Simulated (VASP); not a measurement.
# Atoms in Au

Gold (Au) (space group Fm3̄m, No. 225); a = 4.131 Å. This is the relaxed structure, by r²SCAN in VASP.

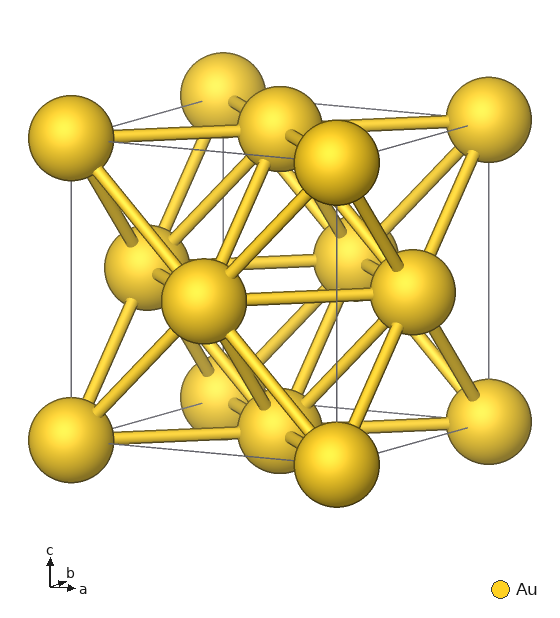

Thin lines mark the conventional cell.

Around each Au lie twelve Au, at the corners of a regular cuboctahedron, 2.92 Å away.

The conventional cell holds 4 formula units in 70.5 Å³, which makes a density of 18.56 g/cm³.

Measured cost: 1.8 min on 2 MPI ranks of AMD EPYC 7R43 (Zen 3), shared host (VASP, cell relaxation, r2SCAN, Au, 1 atom, k-mesh 12×12×12, cutoff 450 eV).
